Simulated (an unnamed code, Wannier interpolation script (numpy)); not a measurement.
# MnSe: Hall response under strain, part 2 of 2

How sensitive is the Hall response of MnSe to the lattice?

unnamed code; PBE, plane waves, spinors with spin–orbit coupling; Wannier interpolation.

So far. Step 4 (Sums over the zone): On the meshes from coarse to fine the spin Hall component y:zx at 300 K reads 17, 15 and 15 (hbar/e) S/cm. The value is small. Step 5 (The state with spin–orbit coupling, the unnamed code): The run ends ferromagnetic, in the typed pattern.

The database entry behind the starting cell is an old determination (1938), so it need not match the best structure at ambient conditions.

**7. Interpolation on dense meshes**

Level of this step: Wannier interpolation of PBE plane-wave DFT on spinors with spin-orbit coupling, norm-conserving fully relativistic potentials; rigid bands, intrinsic parts; majority spin along the axis (Wannier interpolation script (numpy)).

The script again builds its own model from the overlaps and sums it.

The input, berry.in:

```
seed = w
model = projections
fermi_energy = 9.36533
temperature = 300
threads = 2
electrons = 13
moments = -0.000 3.960 0.000  -0.000 0.179 0.000
meshes = 20 20 20  44 44 44  64 64 64
reduce_mesh = true
outer_window = -5.04 19.46
frozen_window = -5.04 12.37
subspace_iterations = 15
spread_steps = 150
start = atomic
broadening = 0.1
plane = -0.0 -0.5 -0.5  0 1 0  0 0 1
plane_points = 61
node_window = 0.2
node_mesh = 14
tight_binding_limit = true
bands_file = bands.tsv
path = 0 0 0  -0.5 -0.5 0  -0.375 -0.375 0.25  -0.375 -0 0.375  0 0 0  -0 -0 0.5
check_window = 1.5
```

Command:

```console
$ python berry.py berry.in
```

Numbers of over 12 decimals in the logs are rounded to 6 here.

Output:

```text
Wannier interpolation of Berry-phase quantities

 bands 47, functions 20, k-points 64 (4 4 4), neighbours 8
 states in the outer window: 23 to 28; frozen: 17 to 19
 subspace: Omega_I = 23.1700 A^2 after 15 iterations; least singular value of the projections 3.61e-12; spread descent 150 steps; share on the trial orbitals 0.9805
 total spread 29.9610 A^2
   n      centre (A)                     spread (A^2)
   1    0.0016    0.0000    0.0002     3.5835
   2    0.0013    0.0010    0.0030     4.4642
   3   -0.0001   -0.0001    0.0002     0.8055
   4    0.0000    0.0001    0.0001     0.8053
   5   -0.0002    0.0001    0.0001     0.8690
   6    0.0000   -0.0001    0.0001     0.8690
[...]
sums are averaged over 8 operations of the point group (4 with time reversal)
 Fermi level of the model for 13 electrons at 300 K: 9.3311 eV (-34 meV from the typed one)

 bands on the path within 1.5 eV of the Fermi level: miss against the run's own, r.m.s. 23.2 meV, largest 86 meV (657 levels)
 model ready after 7 s

 anomalous Hall conductivity at the Fermi level (S/cm)
   mesh            T = 0: yz          zx          xy    |  T: yz          zx          xy       seconds   points summed
   20   20   20          0.0       -24.2         0.0  |         0.0       -11.6         0.0       2.9      8000
   44   44   44          0.0        -2.4         0.0  |         0.0        -0.5         0.0       4.7     12864
   64   64   64          0.0         0.0         0.0  |         0.0        -2.3         0.0      14.2     37696
 mesh 20 20 20: spin Hall z:xy x:yz y:zx       5.0       2.3     -10.1; orbital     108.1     157.0     138.4; Nernst   0.000   0.025   0.000
 mesh 44 44 44: spin Hall z:xy x:yz y:zx       4.0      -0.3     -14.8; orbital     112.3     159.3     138.4; Nernst   0.000   0.090   0.000
 mesh 64 64 64: spin Hall z:xy x:yz y:zx       4.0       0.1     -14.1; orbital     113.9     160.1     140.1; Nernst   0.000   0.100   0.000
 without the off-diagonal position elements, mesh 44 44 44, at T:         0.0        -1.4         0.0
 largest part removed by the averaging on the shifted mesh 20 20 20 (noise of model and mesh): ahc 11, shc 5, ohc 30

 at the Fermi level, T = 300 K: states below 13.000, density of states 1.470 /eV a cell
 anomalous Nernst conductivity yz zx xy (A/(m K)):     0.000     0.100     0.000
 plasma energies xx yy zz (eV):    2.360    2.371    2.360
 spin moment of the model (muB):    0.000    4.722    0.000
 orbital moment about the atoms (muB):   0.0000   0.0220   0.0000
 spin Hall conductivity ((hbar/e) S/cm); rows current, columns field
   x         0.0        0.0        0.0
             0.0        0.0        0.1
             0.0       -4.0        0.0
   y         0.0        0.0       14.1
             0.0        0.0        0.0
           -14.1        0.0        0.0
   z         0.0        4.0        0.0
            -0.1        0.0        0.0
             0.0        0.0        0.0
 orbital (atom-centred) Hall conductivity ((hbar/e) S/cm); rows current, columns field
   x         0.0        0.0        0.0
             0.0        0.0      160.1
             0.0     -113.9        0.0
   y         0.0        0.0     -140.1
             0.0        0.0        0.0
           140.1        0.0        0.0
   z         0.0      113.9        0.0
          -160.1        0.0        0.0
             0.0        0.0        0.0
 Berry curvature dipole D_ab:   0.0024   0.0000   0.0000   0.0000   0.0000   0.0000   0.0000   0.0000  -0.0024

[...]
curvature map on 61 x 61 points: largest |Omega| x y z (A^2)      320.2      319.2      321.0

 touching points of neighbouring bands within 0.2 eV: 0 found (1 s; the search isn't exhaustive)
    k (fractional)              lower band  E-EF (eV)  Chern number

 done after 34 s
```

Run time: 34 s. Hardware: 2 threads of Arm Neoverse V1, shared host; peak memory 0.15 GiB.

Counting electrons on the dense mesh moves the Fermi energy by -34 meV from the typed one; the mesh and smearing of the self-consistent run and the miss of the model all enter. All sums of the script use the moved value.

The model follows the run's bands within 1.5 eV of the Fermi energy to 23 meV r.m.s. and 86 meV at worst, inside the 50 and 400 meV that were set as limits.

On the meshes from coarse to fine the Hall conductivity along the spin axis at 300 K reads -12, -1 and -2 S/cm. The value is small, and the last step changes it by about 2.

On the meshes from coarse to fine the spin Hall component y:zx at 300 K reads -10, -15 and -14 (hbar/e) S/cm. The value is small, and the last step changes it by about 0.7.

**8. The other members**

The remaining members follow the same steps, on meshes that follow the cell. Their meshes and the values on the three meshes of the zone sum are listed; a run whose values don't stand shows the reason.

```
                 run  SCF mesh  Wannier mesh  finest sum  net moment (μB)  Hall value where the run is magnetic, else spin Hall, on the three meshes
 axial strain -0.020     6×6×6         4×4×4    64×64×64             4.93                                                            -102, -128, -97
volume strain +0.060     6×6×6         4×4×4    72×72×72             4.98                        the electron count at the typed Fermi energy is off
volume strain +0.030     6×6×6         4×4×4    60×60×60             4.97                                                             -73, -190, -68
```

**9. Side by side**

```
                 run  Hall conductivity along the spin axis (S/cm)  spin Hall conductivity ((hbar/e) S/cm)  miss along the path near the Fermi energy, r.m.s. (eV)  core-minutes
          unstrained                                           -29                                      15                                                  0.0264           5.3
volume strain -0.060                                            -2                                     -14                                                  0.0232           5.5
 axial strain -0.020                                           -97                                      50                                                  0.0269           5.2
volume strain +0.030                                           -68                                      34                                                  0.0265           5.4
```

The runs together. Anomalous Hall conductivity against shift of the Fermi energy, zero at the neutral filling:

```
shift of the Fermi energy (eV)  unstrained (S/cm)  volume strain -0.060 (S/cm)  axial strain -0.020 (S/cm)  volume strain +0.030 (S/cm)
                          -1.5               -141                         -145                       -84.3                         -162
                          -1.0               -381                         -233                        -304                         -409
                          -0.5                3.5                        -73.3                       -29.5                          4.7
                           0.0              -29.0                        -2.30                       -96.7                        -68.4
                           0.5               -194                         -210                        -217                         -202
                           1.0                442                          399                         363                          467
                           1.5                187                          107                         185                          180
```

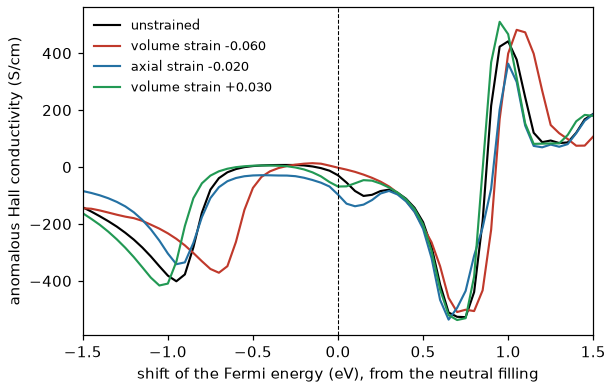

Anomalous Hall conductivity against shift of the Fermi energy.

**10. What came out**

| Property | Result |
| --- | --- |
| Hall conductivity along the spin axis, unstrained | -29 S/cm, in doubt |
| Hall conductivity along the spin axis, volume strain -0.060 | -2 S/cm, in doubt |
| Hall conductivity along the spin axis, axial strain -0.020 | -97 S/cm, in doubt |
| Hall conductivity along the spin axis, volume strain +0.030 | -68 S/cm, in doubt |

**Reading.** The Hall conductivity along the spin axis spans -97 to -2, but some of these values are in doubt, so no trend is shown. Atoms moved with the cell and were not relaxed. In doubt for unstrained: the Hall value (a trial orbital is missing at some k-point) and the spin Hall value (a trial orbital is missing at some k-point). In doubt for volume strain -0.060: the Hall value (on the coarsest mesh the averaging over the point group removed a part that isn't small against it; a trial orbital is missing at some k-point) and the spin Hall value (a trial orbital is missing at some k-point). In doubt for axial strain -0.020: the Hall value (not converged in the mesh; a trial orbital is missing at some k-point) and the spin Hall value (not converged in the mesh; a trial orbital is missing at some k-point). In doubt for volume strain +0.030: the Hall value (not converged in the mesh; a trial orbital is missing at some k-point) and the spin Hall value (a trial orbital is missing at some k-point). The net moments of the self-consistent runs, an atom, are 2.46 μB (unstrained), 2.37 μB (volume strain -0.060), 2.46 μB (axial strain -0.020), 2.49 μB (volume strain +0.060) and 2.48 μB (volume strain +0.030). The last mesh step of the sums reaches 122 S/cm, and differences under that aren't resolved. Some of the Wannier steps also ran the program's own minimisation, which adds to their cost and isn't used in the sums. Axial strain changes the main axis by the stated share at fixed volume. Only the intrinsic part is computed; wherever there are carriers, scattering adds side-jump and skew parts of either sign. The typed magnetic state was kept; it was not shown to be the lowest, and a real sample may order otherwise.

[Logs and program files are shortened in this print: banners, set-up blocks, solver, clock and traceback lines can be left out without a mark of their own.]

[Logs are printed without paths, hosts, clocks, repeated set-up lines and the standing remarks that a program may print on its own settings, such as how far it seeks lower states.]

[Hosts, paths, dates, database ids (printed as entryN), source tags and the programs' standing remarks are cut or masked in the printed files.]

[Where a cell is said to come from a database of computed structures, the database is the Materials Project.]

[Lattice constants of own cells that a recipe calls measured were typed without a cited source.]
